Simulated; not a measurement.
# V_Al-Bi_N in AlN (F-43m), charge −1, part 2 of 2

How does the lattice of AlN (F-43m) respond to V_Al-Bi_N at charge −1, and which states lie at the filling edge? The model is a cell of 54 host atoms with 1 site emptied and Bi put on another atom's site.

Plane-wave PAW DFT, r2SCAN; relaxation and single points of a defect supercell at fixed charge in a uniform background.

So far: Starting point; Geometry, r2SCAN.

## 2. Geometry, r2SCAN (continued)

Level of this step: plane-wave PAW DFT, r2SCAN; relaxation of all atoms of a defect supercell at fixed charge in a uniform background; PAW set soft_1.

Relaxation path:

```csv
step,energy less that of the first step (eV),largest force component (eV/Å)
1,0.0000,14.5494
2,-10.6440,6.5276
3,-14.3110,4.2883
4,-16.1553,2.5343
5,-16.9407,1.0978
6,-17.3265,0.3999
7,-17.3984,0.8284
8,-17.4872,0.2006
9,-17.4932,0.0474
10,-17.4940,0.0080
```

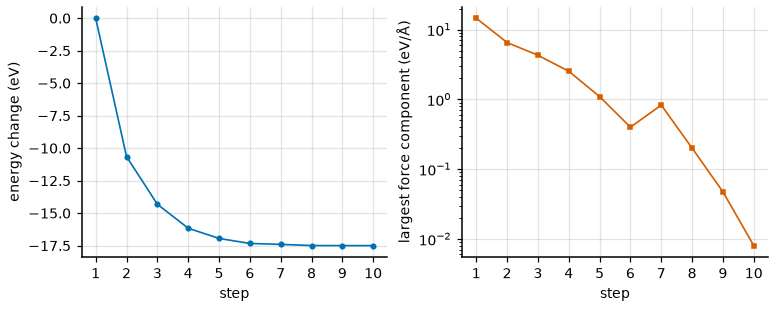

Energy and largest force along the relaxation.

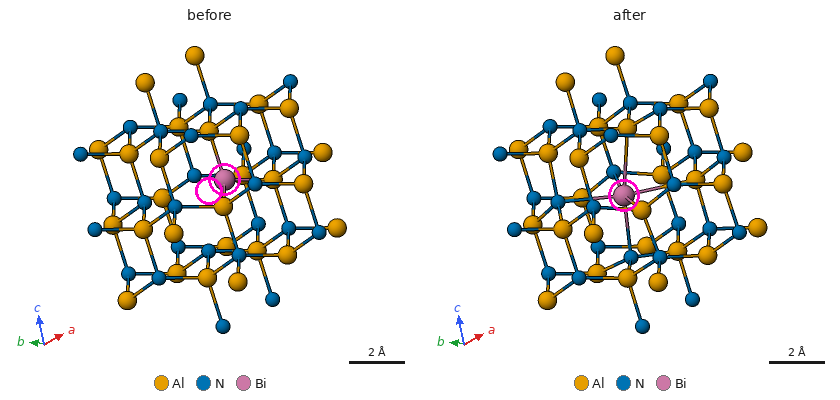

Before and after: the atoms that start within 5 Å of the centre. Bi30, which moves most, is ringed if it is among them. A ring with no atom in it marks the empty centre.

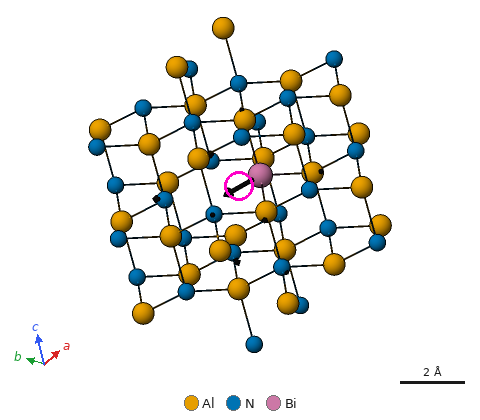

Displacements in the relaxation from the typed sites near the centre, exaggerated, the mean shift taken out; the longest in the cell stands for 1.18 Å. A ring marks the centre wherever it is empty.

The atoms that moved most (Å, from the sites as typed, ahead of the random displacement, the mean shift of all atoms taken out):

```csv
atom,dx,dy,dz,length
Bi30,0.650,-0.738,0.649,1.178
N35,0.174,0.162,0.175,0.295
N18,0.139,-0.111,-0.168,0.244
N34,-0.167,-0.111,0.139,0.244
Al29,-0.072,-0.141,-0.072,0.174
Al25,0.083,0.077,-0.055,0.126
Al46,-0.055,0.077,0.082,0.126
N12,-0.016,-0.032,-0.098,0.104
```

The largest force component ends at 0.0080 eV/Å, within the tolerance of 0.02 eV/Å. The energy fell by 17.49 eV, counted from the randomly displaced start.

Neighbours of the ideal centre at the end:

```csv
atom,distance (Å)
Bi30,0.240
Al25,2.492
Al46,2.495
Al29,2.509
N18,2.591
N34,2.594
N35,2.665
Al17,3.228
Al33,3.230
Al31,3.244
Al52,3.247
Al13,3.248
Al50,3.253
N8,3.283
N45,3.286
N26,3.287
```

## 3. Levels and charges at this geometry

The relaxed structure is kept and the sampling changed to a 2×2×2 shifted mesh. This run also reports how far each state near the gap is spread, and the spin density at the nuclei.

The sampling is now a 2×2×2 shifted mesh.

Contents of qm1_M2.point/input.yaml:

```yaml
crystal:
  checkpoint: "../qm1_M2.relax.run"
  host: checkpoint
total_charge: -1
basis:
  ecutwfc: 500
  xc_grid: 2
hamiltonian:
  xc: r2scan
  pseudopotentials: { kind: paw, paw: { folder: soft_1 } }
kpoints:
  mp_grid: { grid: [2, 2, 2], shift: [0.5, 0.5, 0.5] }
magnetization:
  spin_polarized: true
  initial_magnetization: 2
  spin_locking: { lock_magnetization: hard }
scf:
  occupations: { method: fermi_dirac, width: 0.01 }
  max_iter: 80
output:
  forces: true
  eigenvalues: true
  charged_corrections:
    epsilon: 4.64
    static_epsilon: 8.51
    defect_position: [0.375, 0.541667, 0.708333]
  eigenstates: { localisation: true }
  populations: true
  efg: {}
  band_densities: [{ bands: [v1, v1] }, { bands: [c1, c1] }]
  write_density: true
  write_potential: true
  volumetric_format: npy
checkpoint:
  read: "../qm1_M2.relax.run"
  write: "../qm1_M2.point.run"
  compress: false
  write_wavefunctions: false
  write_every: 100000
```

Command:

```console
> dft run input.yaml --threads 4 --pin off --max-ram 7536MiB --backend cpu --events-out ev --progress --plain --runs-dir out
```

Numbers of over 12 decimals in the logs are rounded to 6 here.

Output:

```text
[...]
crystal.checkpoint: the structure is that of <dir>, a `relax` run, at its step 10: its result, under r2scan at a charge of -1 e; 53 atoms read, 0 with a starting moment; crystal.structure_sha256 for this input is
Bi: output.efg is read without spin–orbit coupling, which moves field gradients at and beside such atoms by some per cent and up to a factor of two; PAW files take it under magnetization.noncollinear and magnetization.spin_orbit
[...]
Crystal: 53 atoms, lattice volume = 563.102 Å³
Basis set: ecut = 500 eV, 14331 PW (Γ), exchange–correlation on 144×144×144 points (8 copies of the dense FFT grid, shifted against one another)
Bands: 166, of which v1, the nominal top of the filled ones, is band 112 counted from 1 (111 counted from 0)
Symmetry: 1 space group operations
[...]
k-points: 4 of 8 (time reversal used)
[...]
Stability of the state it starts from, as read at its close in the collinear treatment: not read, because the mixer in use, unlike msr1, does not test its closes by its own steps (another_mixer); its run was given moments
Starting moments: Σ|m| = 2 μB on 53 of 53 sites; this step starts from the density that it was given
[...]
SCF iter  11: F=-36533.923015 eV  HF=-36533.923015 eV  |F-HF|=3.67e-9  |Δ(HF+E_count)|=   3.39e-8  Δρ=1.00e-6 (↑9.85e-7 ↓1.00e-6)  dr2=1.58e-8  dr2_τ=1.69e-10  dr2_m=1.63e-10  M=2.000 μB ∫|m|=2.228 μB  ethr=2.72e-11  ⟨swp⟩=7.0  Hψ=5960  notcnv=0
SCF 1 converged in 11 iterations: F = -36533.923015 eV  dr2 = 1.58e-8
[...]
this state was not tested for a lower state beside it, because the mixer in use, unlike msr1, does not test its closes by its own steps (another_mixer; see scf.mixing.algorithm and scf.lower_state_search)
SCF converged after 11 iterations
Magnetization: 2.0000 μB (113.0000 up, 111.0000 down)
Absolute magnetization: 2.2362 μB (∫|ρ↑−ρ↓|, with the PAW one-centre terms)
[...]
Per-site moments (μB) at R_I (Å): [(6.264072900401554e-5, 0.779240), (0.00037722, 0.780085), (-4.427371213035481e-5, 0.777645), [... 50 left out ...]
Free energy (F): -36533.923015 eV
[...]
Internal energy: -36533.923015 eV  (E = F + TS)
E sigma→0 (E₀):  -36533.923015 eV
Fermi energy:    10.152130 (↑ 10.628838, ↓ 10.152130) eV
[...]
--- Forces (eV/Å), atoms counted from 1 ---
  atom   1  Al     0.05574636     0.01865981     0.03305177
  atom   2  N     -0.04322240    -0.04632853    -0.03584928
  [... 14 atoms left out ...]
  atom  17  Al     0.03625975     0.06238937     0.08335505
  atom  18  N     -0.06390463     0.07739737     0.17741530
  [... 6 atoms left out ...]
  atom  25  Al    -0.12754030     0.13138256    -0.00276427
  [... 3 atoms left out ...]
  atom  29  Al     0.09255739    -0.03944759     0.09273294
  atom  30  Bi    -0.07990572    -0.35195947    -0.08346594
  atom  31  Al     0.10902756     0.14416809    -0.08962920
  [... 1 atom left out ...]
  atom  33  Al     0.08397063     0.06157537     0.03553192
  atom  34  N      0.17666334     0.07405475    -0.06241286
  atom  35  N     -0.21989626    -0.11729722    -0.22237393
  [... 10 atoms left out ...]
  atom  46  Al    -0.00068162     0.13026020    -0.12881550
  [... 7 atoms left out ...]
  max |Σ_I F_I| component: 1.44e-2 eV/Å
--- PAW observables at the nuclei: V_zz in 10²¹ V/m², potentials from the cell's mean, atoms counted from 1 ---
  [... 32 lines on atoms farther from the defect left out ...]
  atom  17  Al V_zz =    -1.113527   η = 0.4511   by run symmetry: allowed
            electrostatic potential = -1231.588546 V   contact ρ = 10108.268363 e/Å³   contact ρ_s (e/Å³): all electrons -0.056342, valence -0.054839
  atom  18  N  V_zz =    +1.662969   η = 0.1098   by run symmetry: allowed
[...]
atom  25  Al V_zz =    +3.015630   η = 0.1868   by run symmetry: allowed
[...]
atom  29  Al V_zz =    +2.512963   η = 0.2821   by run symmetry: allowed
[...]
atom  30  Bi V_zz =   -91.818664   η = 0.2743   by run symmetry: allowed
[...]
atom  31  Al V_zz =    -1.885699   η = 0.4109   by run symmetry: allowed
[...]
atom  33  Al V_zz =    -1.116123   η = 0.4511   by run symmetry: allowed
[...]
atom  34  N  V_zz =    +1.642457   η = 0.1114   by run symmetry: allowed
[...]
atom  35  N  V_zz =    -0.742901   η = 0.2147   by run symmetry: allowed
[...]
atom  46  Al V_zz =    +3.031179   η = 0.1839   by run symmetry: allowed
[...]
--- Charged-cell corrections in eV (Makov–Payne, q = -1.000 e, ε = 4.640 of the electrons, 8.510 with the ions) ---
[...]
E_corr1          = +0.542727  (monopole, q²α_M/2εL)
  F Makov-Payne    = n/a  (the rows are of the electrons' constant alone; dft place-levels tells what screens the charge)
[...]
--- Band table (eV; the first three rows and the last of 8) ---
[...]
[... further k-points left out ...]
--- Löwdin populations: 53 sites ---
  site symbol       q [e]    m [muB]
     0     Al      1.8955    -0.0000
     1      N      6.0559     0.0008
  [... 14 atoms left out ...]
    16     Al      1.9095    -0.0066
    17      N      6.0330     0.2597
  [... 6 atoms left out ...]
    24     Al      2.1549     0.2209
  [... 3 atoms left out ...]
    28     Al      2.1921     0.0943
    29     Bi     14.4431     0.4221
    30     Al      1.9069     0.0005
  [... 1 atom left out ...]
    32     Al      1.9094    -0.0065
    33      N      6.0336     0.2583
    34      N      6.0906     0.1266
  [... 10 atoms left out ...]
    45     Al      2.1541     0.2225
  [... 7 atoms left out ...]
  spilling = 0.008237 (of n_electrons = 224.000000)
--- Band densities, each state counted as filled ---
  window                                       electrons  max residual (eV)  cut levels
  bands: [v1, v1]                    1.000000 + 1.000000             2.0e-4           0
  bands: [c1, c1]                    1.000000 + 1.000000             2.0e-4           0
```

Wall time 2.1 min (4 threads of Arm Neoverse V1, shared host); peak memory 3 GiB.

In the SCF lines HF is the Harris–Foulkes energy and dr2 the Hartree energy of the density residual, in eV; the loop may stop once dr2 is under the threshold and the program's other checks hold. Hψ counts applications of the Hamiltonian.

Under r2SCAN at a 2×2×2 shifted mesh the largest force component on this structure is 0.35 eV/Å, so it isn't at rest in these settings.

From eigenstates.tsv, first k-point; energies on the run's zero. The participation number counts the atoms that a state is spread over, of 53; bands count from 0.

```csv
spin,band,energy (eV),occupation,participation,largest share on,share
down,105,6.753,1.00,27.9,N53,0.06
down,106,6.864,1.00,28.5,N35,0.06
down,107,6.890,1.00,20.1,N35,0.13
down,108,7.326,1.00,6.7,N35,0.34
down,109,7.419,1.00,7.5,N34,0.23
down,110,9.920,1.00,8.9,Bi30,0.23
down,111,10.897,0.00,9.0,Bi30,0.25
down,112,10.901,0.00,10.4,Bi30,0.19
down,113,12.054,0.00,43.7,Al46,0.04
down,114,12.204,0.00,45.1,Al9,0.04
down,115,12.226,0.00,46.9,Al29,0.04
up,107,6.829,1.00,29.1,N43,0.05
up,108,7.104,1.00,11.0,N18,0.17
up,109,7.112,1.00,7.3,N35,0.32
up,110,9.548,1.00,9.2,Bi30,0.23
up,111,9.767,1.00,9.0,Bi30,0.24
up,112,9.861,1.00,10.4,Bi30,0.18
up,113,11.990,0.00,42.6,Al46,0.05
up,114,12.083,0.00,43.5,Al25,0.05
up,115,12.162,0.00,45.3,Al29,0.05
up,116,12.593,0.00,49.5,Bi30,0.03
up,117,12.791,0.00,39.5,Al46,0.06
```

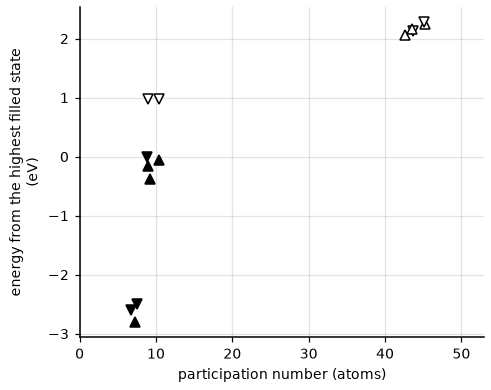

States next to the filling edge at the first k-point: energy against spread. Filled marks are occupied, open marks empty; triangles up and down are the spins.

Under r2SCAN at the first k-point of a 2×2×2 shifted mesh, the highest filled state is spin down, spread over 9 of 53 atoms, and the lowest empty one, 0.98 eV above it, is spin down, spread over 9 of 53 atoms.

Valence electrons by atom (Löwdin), nearest atoms first, with the excess over far atoms of the same element, which can also hold differences between inequivalent host sites (the log counts sites from 0):

```csv
atom,distance from the centre (Å),electrons,excess
Bi30,0.24,14.443,-
Al25,2.49,2.155,0.258
Al46,2.49,2.154,0.257
Al29,2.51,2.192,0.295
N18,2.59,6.033,-0.025
N34,2.59,6.034,-0.024
N35,2.67,6.091,0.033
Al17,3.23,1.909,0.013
```

The largest moments in the atoms' spheres: N18 0.19, N34 0.19, Bi30 0.17, N35 0.09, N45 0.05, N8 0.05 μB.

Isotropic hyperfine couplings from the contact spin densities (Fermi contact term with core polarisation, no dipolar part), the largest:

```csv
atom,isotope,distance from the centre (Å),contact spin density (e/Å³),A (MHz)
Bi30,209Bi,0.24,111,6021.0
Al46,27Al,2.49,1.16,100.2
Al25,27Al,2.49,1.15,99.3
N18,14N,2.59,0.953,22.8
N34,14N,2.59,0.948,22.7
Al29,27Al,2.51,0.260,22.4
Al9,27Al,4.99,0.172,14.8
N35,14N,2.67,0.406,9.7
N45,14N,3.29,0.395,9.5
N8,14N,3.28,0.394,9.4
```

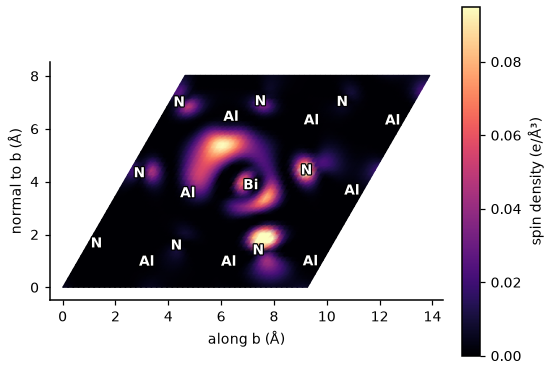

Spin density in the bc plane at fractional x = 0.375, through the centre, with atoms of Al and N and Bi within 0.45 Å of it.

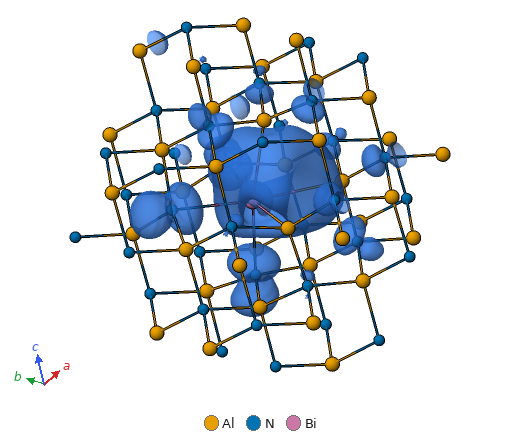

Surface of spin density = 0.02 e/Å³, which holds about 70 % of the integral of its size. Atoms within 5.5 Å of the centre are drawn.

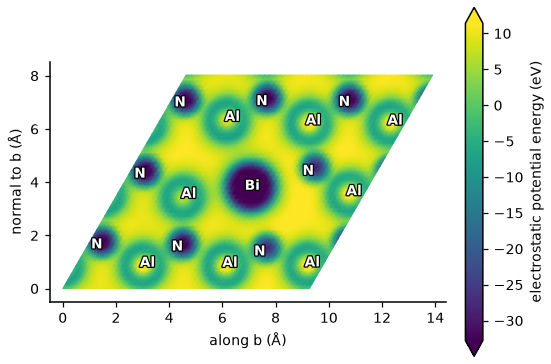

Electrostatic potential energy in the bc plane at fractional x = 0.375, through the centre, with atoms of Al and N and Bi within 0.45 Å of it. With pseudopotentials it is smooth inside the atoms' cores, unlike the true potential.

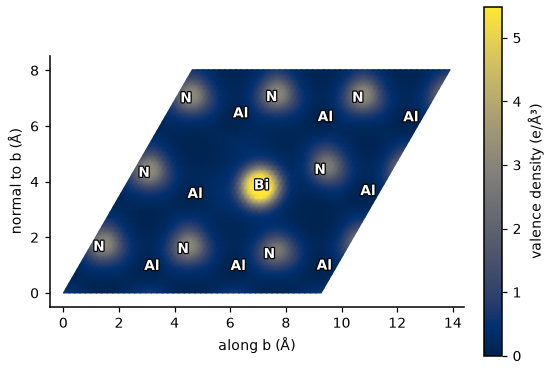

Valence density in the bc plane at fractional x = 0.375, through the centre, with atoms of Al and N and Bi within 0.45 Å of it. It is the smooth field of the valence electrons, not physical close to the nuclei.

From the caveats of place-levels on the r2SCAN run of this state at a 2×2×2 shifted mesh, each cut to its opening words:

- charge −1 (2 μB): it parts from the run at its places by a charge that spreads by about 1.4 Å along one vector (1.3 Å or more is wide), by its potential at epsilon 4.64, taken [...]
- charge −1 (2 μB): its alignment with the host at atomic sites is doubtful: the mean over the far sites moves by +0.0710 eV from their farther parts to their nearer, more than [...]
- charge −1 (2 μB): its sublattices stand up to 0.0064 Å off the host's, which by the two runs' forces adds about +0.02 eV to its energy against the host's, and moves the band [...]
- charge −1 (2 μB): its displacements don't fall off away from the defect: farther atoms stand 0.021 Å off the host's places
- charge −1 (2 μB): flagged: stability check not made

## 4. Summary of results

```json
{
  "charge": "−1",
  "total moment": "2.00 μB, locked in the input",
  "energy gained in the first finished relaxation of this state as set up": "17.49 eV, from the randomly displaced start",
  "largest displacement from the ideal sites": "1.18 Å",
  "atoms nearest to the centre": "Bi 0.24, Al 2.49, Al 2.49, Al 2.51, N 2.59, N 2.59 Å",
  "correction by place-levels, image charge and alignment (r2SCAN)": "-0.10 eV",
  "highest filled state at the first k-point": "spin down, spread over 9 of 53 atoms",
  "lowest empty state at the first k-point": "0.98 eV above it, spin down, spread over 9 of 53 atoms"
}
```

What this shows: At charge −1 the cell relaxes by 17.49 eV from its start (a figure that depends in part on that start) in its first finished relaxation; after the last one (r2SCAN) atoms stand up to 1.18 Å from the ideal sites; at the first k-point the highest filled state is spread over 9 of 53 atoms and the lowest empty one lies 0.98 eV above it. place-levels (r2SCAN) holds charge −1 at 2 μB (lowest) and 0 μB (0.07 eV over the lowest), and puts (0/−1) at 3.26 eV and (−1/−2) at 4.02 eV above the valence top, with a gap of 3.92 eV. The energy fell by 17.494 eV from the randomly displaced start; against the sites as typed, Bi30 ends farthest off, by 1.18 Å, once the mean shift is taken out. Against a neutral run at the same places, place-levels reads the difference in charge as wide (1.41 Å where it is widest against the cell, wide from 1.31 Å); the carrier so read can be that of either run. What this leaves open: r2SCAN makes the gap too small and tends to spread out bound carriers; spin–orbit coupling, which can matter with heavy atoms, is left out; force components of up to 0.35 eV/Å remain in a run at the final settings.

[Logs are printed without paths, hosts, clocks, repeated set-up lines and the standing remarks that a program may print on its own settings, such as how far it seeks lower states.]

[Hosts, paths, dates, database ids (printed as entryN), source tags and the programs' standing remarks are cut or masked in the printed files.]

[A defect's name tells the site on which it was built; relaxed atoms can leave that site.]

[For some hosts the program warned that the k-mesh of the response run may be too coarse for force constants and the static dielectric constant; such warnings are not shown here.]
